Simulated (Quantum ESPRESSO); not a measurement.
# Band structure of MoSe₂

A single layer of MoSe₂ with a hexagonal cell, 3.4 Å from its lowest to its highest nuclei, a = 3.288 Å in the plane. These bands were taken from a PBE calculation by Quantum ESPRESSO (a plane-wave cutoff of 544 eV and 12 × 12 × 1 k-points). Dots are the computed points. Zero is the top of the valence band.

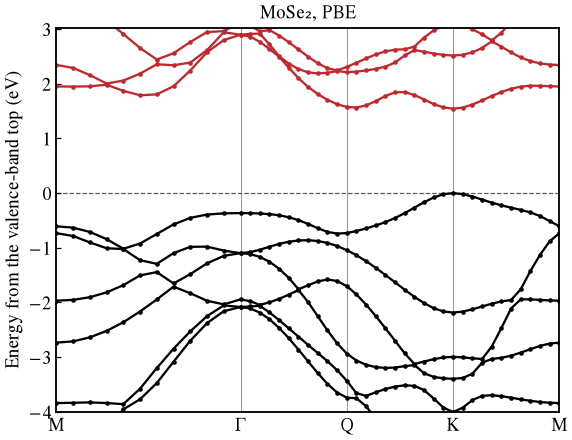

## Questions

1. Where on the path is the highest filled state?
2. Where does the lowest empty state lie?
3. Is the gap on this path direct, and how large is it?

## Answers

1. At K.
2. At K.
3. Direct, 1.54 eV.

Gaps from PBE tend to fall short of measured ones, often by a third or more. The run leaves out spin–orbit coupling, which splits some of these bands by up to a few tenths of an eV.

Measured cost of this study's runs, whether or not they are used above (Quantum ESPRESSO's pw.x, PBE, MoSe2, 3 atoms, cutoff 544.2 eV), all on 4 MPI ranks of Intel Xeon Platinum 8375C at 2.90GHz (Ice Lake), shared host:

| run | k-mesh | wall time |
| --- | --- | --- |
| SCF | 12×12×1 | 15 s |
| bands at fixed density | – | 17 s |

Each time is that of one step. Some steps read the files of earlier runs, which need not all be listed here.

[This study's Quantum ESPRESSO runs used version 7.5.]
